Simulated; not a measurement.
# Structure of Mn₃CGe

Mn₃CGe in the tetragonal space group I4/mcm, with a = 5.188 Å and c = 7.904 Å. This is the relaxed structure, by PBEsol.

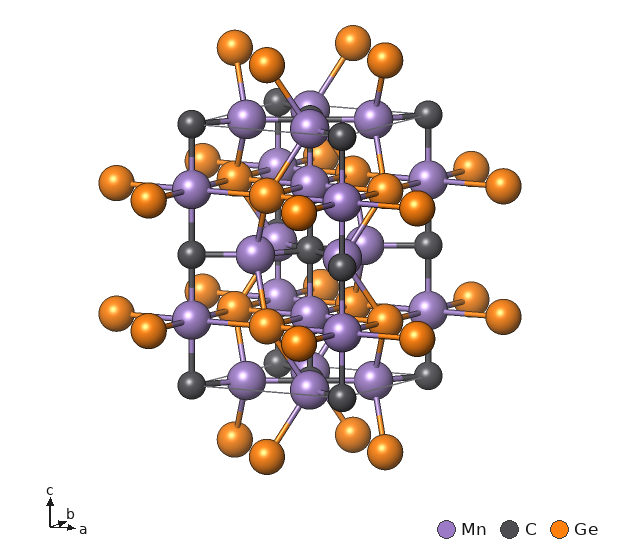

Atoms beyond the cell are drawn where they complete the neighbours of those inside.

Of the 12 Mn atoms in the cell, 4 have four Ge and two C neighbours, two at 1.98 Å and four at 2.59 Å, at the corners of a distorted octahedron. The other 8 have two C and two Ge neighbours, two at 1.90 Å and two at 2.38 Å. Each C is bound to six Mn. Each Ge is bound to eight Mn. The bonds link all atoms into one three-dimensional net.

With 4 formula units in a cell of 212.7 Å³ the density is 7.79 g/cm³. Whether Mn₃CGe takes this structure at room conditions isn't tested here.

Cost of the run (cell relaxation, PBEsol, spin-polarised, Mn3GeC, 10 atoms, k-mesh 10×10×10, cutoff 420 eV): 94 s of wall time on 4 threads of Arm Neoverse V2, shared host.
